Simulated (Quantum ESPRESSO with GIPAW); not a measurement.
# SiO₂: what parts the ¹⁷O shieldings of O(1) and O(2)

SiO₂ (space group I4₁/amd, No. 141). GIPAW with PBEsol, as programmed for Quantum ESPRESSO, gave the shielding tensors, after the atoms had been relaxed in the given cell. The method adds up four parts: the currents of the core electrons, of the valence electrons as smooth waves, and two corrections for what these waves miss close to the nucleus, one diamagnetic and one paramagnetic.

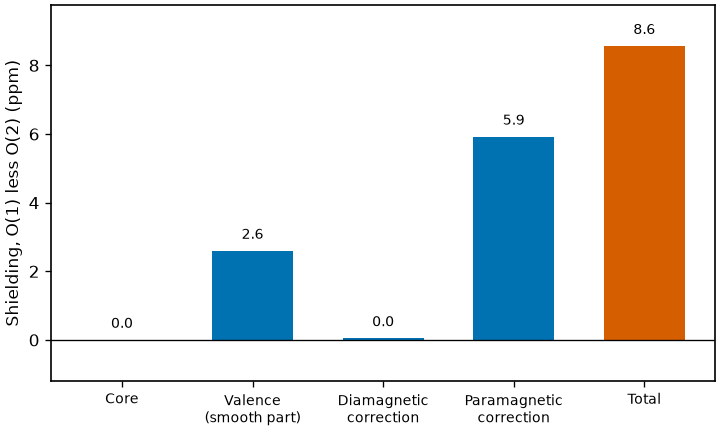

| site | neighbours | core | valence | diamagnetic corr. | paramagnetic corr. | shielding (ppm) |
| --- | --- | --- | --- | --- | --- | --- |
| O(2) | the bridge Si–O–Si (angle 149°) | 270.5 | 61.3 | 18.5 | −142.3 | 208.0 |
| O(1) | the bridge Si–O–Si (angle 147°) | 270.5 | 63.9 | 18.6 | −136.4 | 216.6 |

O(1) is shielded by 8.6 ppm more than O(2). Most of this, 5.9 ppm, comes from the paramagnetic correction. The core, though it shields strongly, is taken from the free atom and drops out of the difference. Paramagnetic currents need empty states that the field can mix in, so they answer to bonding far more than diamagnetic ones do. This is not the usual form of SiO₂, which has the space group P3₁21.

Unless a measurement is named, the values are calculated.

Measured cost of this study's runs, whether or not they are used above (PBEsol, SiO2, 24 atoms, k-mesh 2×2×2, cutoff 55 Ry), all on 4 MPI ranks of Arm Neoverse V2, shared host:

| program | run | wall time |
| --- | --- | --- |
| Quantum ESPRESSO's pw.x | SCF | 6.1 min |
| Quantum ESPRESSO's gipaw.x | NMR shieldings | 24 min |

Each time is that of one step. Some steps read the files of earlier runs, which need not all be listed here.

[This study's Quantum ESPRESSO runs used a patched development version (8.0dev).]
